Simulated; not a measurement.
# The band structure of MoTe₂, by element

Two layers of MoTe₂, a = 3.518 Å in the plane. An LDA calculation with spin–orbit coupling by the program (a plane-wave cutoff of 420 eV and 12 × 12 × 1 k-points). The size of the dots shows how much of each state lies on each element, as shares of the weight projected on atoms.

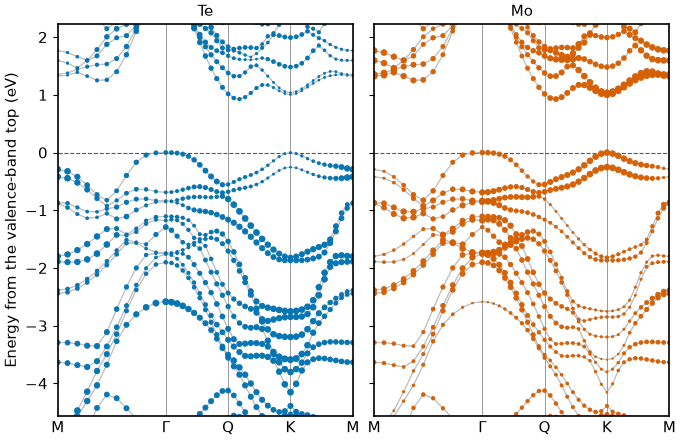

At the valence-band top, at Γ, 57 % of the weight lies on Mo and 43 % on Te. At the conduction-band bottom, between Q and K (about 18 % of the way from Q), 65 % of the weight lies on Mo and 35 % on Te. Along this path the valence-band top lies at Γ and the conduction-band bottom between Q and K (about 18 % of the way from Q). The gap between them is 0.93 eV and indirect; the smallest vertical gap is 1.00 eV, at K. Another maximum, at K, lies only 2 meV lower. Gaps from LDA tend to fall short of measured ones, often by a third or more.

Run time: 2.6 min on 4 threads of Arm Neoverse V2, shared host (SCF, fields at the nuclei and bands, LDA+D3(BJ), spin-orbit, Te2Mo, 6 atoms, k-mesh 12×12×1, cutoff 420 eV).
